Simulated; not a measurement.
# In seen along its three axes

In (space group I4/mmm, No. 139), a = 3.240 Å and c = 5.004 Å. This is the relaxed structure, by r²SCAN.

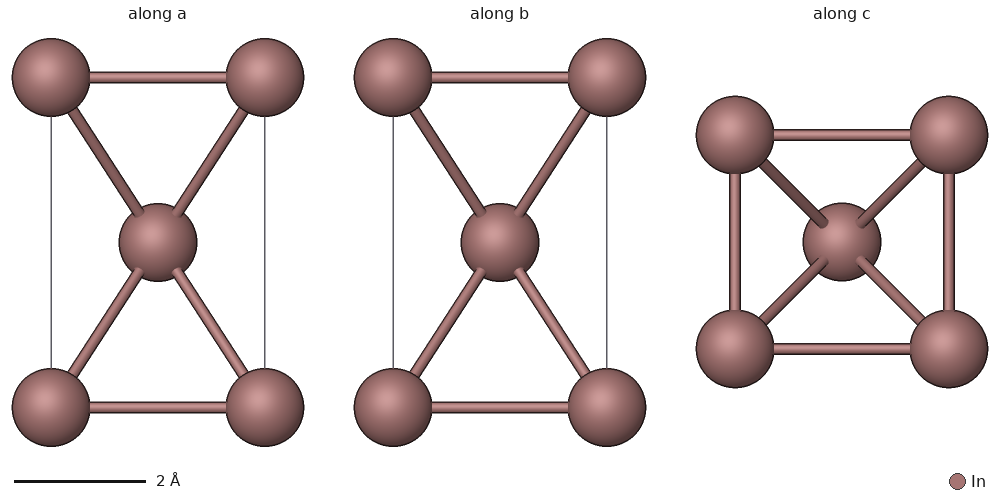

Down c the outline of the cell is a square, 3.24 Å on a side. The other two views show the cell's height c = 5.00 Å.

Atoms that lie behind one another merge in such a view: the 9 balls drawn show at 5 places down a, 5 places down b and 5 places down c.

Cost of the run (cell relaxation, r2SCAN, In, 1 atom, k-mesh 14×14×14, cutoff 500 eV): 9.9 s of wall time on 4 threads of Arm Neoverse V1, shared host.
